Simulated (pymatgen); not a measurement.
# What a change of the lattice constants does to the lines of Li₂VCl₄

Li₂VCl₄ in the orthorhombic space group Imma; a = 7.261 Å, b = 7.375 Å and c = 10.366 Å (computed by DFT). Kinematic patterns for Cu Kα radiation (1.5418 Å), computed for this cell and for copies with all axes scaled by −2.0 % and +1.0 %.

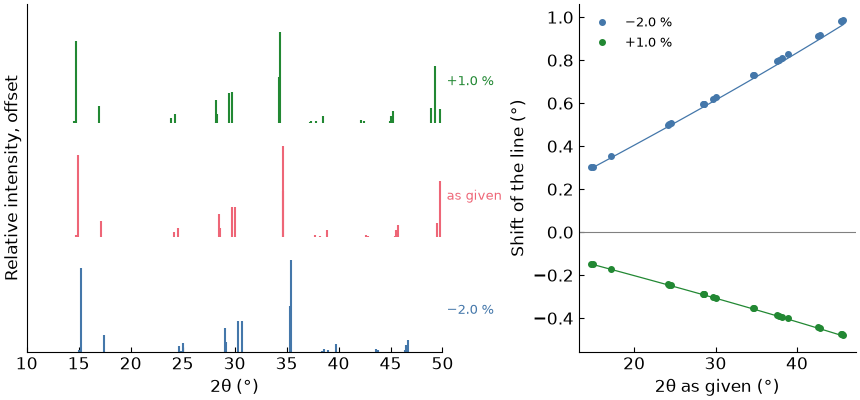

When every axis shrinks by 2.0 %, (011) at 14.74° moves by 0.30° and (321) at 45.68° by 0.99°. Differentiating Bragg's law gives Δ(2θ) = −2 tan θ · Δd/d (the curves on the right), so the same strain shifts lines at high angles most. That's why lattice constants are best taken from them. The structure is taken as given: this run doesn't tell whether it is the form that the compound takes at room conditions.

What the underlying runs cost (pymatgen, X-ray powder pattern, Li2VCl4): 3 runs, 0.9 to 1 s each, on 1 thread of Intel Xeon 6975P-C (Granite Rapids), shared host.
